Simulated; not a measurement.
# The two refractive indices of MoTe₂

MoTe₂ (space group P6₃/mmc, No. 194); a = 3.518 Å and c = 13.974 Å. The response was computed with PBEsol, for independent particles, on a mesh of 9 × 9 × 2 k-points.

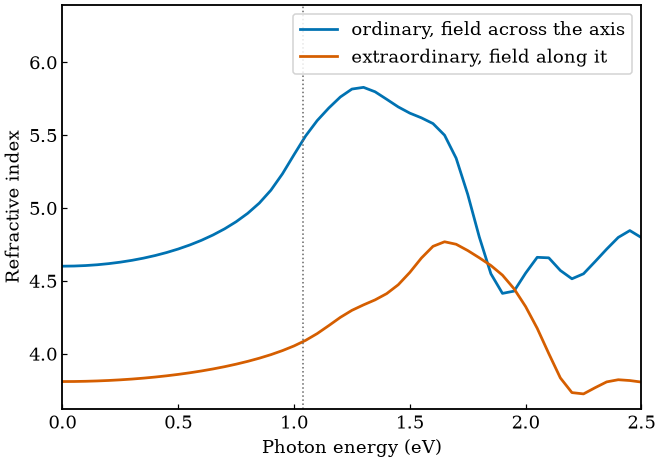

In this calculation the crystal is optically negative below the gap: light polarised along the optic axis sees the lower index, and the difference far below the gap is −0.791. At 0.9 eV, just below the smallest vertical gap on the mesh of 1.04 eV, it is −1.128. The dotted line marks that gap. The run leaves out local fields, which act differently on the two directions, so the difference may come out otherwise with them.

Small bumps, above all near the onset, can be left over from the k-mesh. The smallest gap of all, 0.82 eV on the mesh, is indirect; the weak absorption that sets in there needs phonons and is missing here. PBEsol as a rule gives too small a gap, while the missing spin–orbit coupling, sizeable for Te, as a rule widens it.

Cost of the run (SCF and optical response, PBEsol, Te2Mo, 6 atoms, k-mesh 7×7×2, cutoff 420 eV, dense mesh 9×9×2): 3.2 min of wall time on 4 threads of Arm Neoverse V1, shared host.
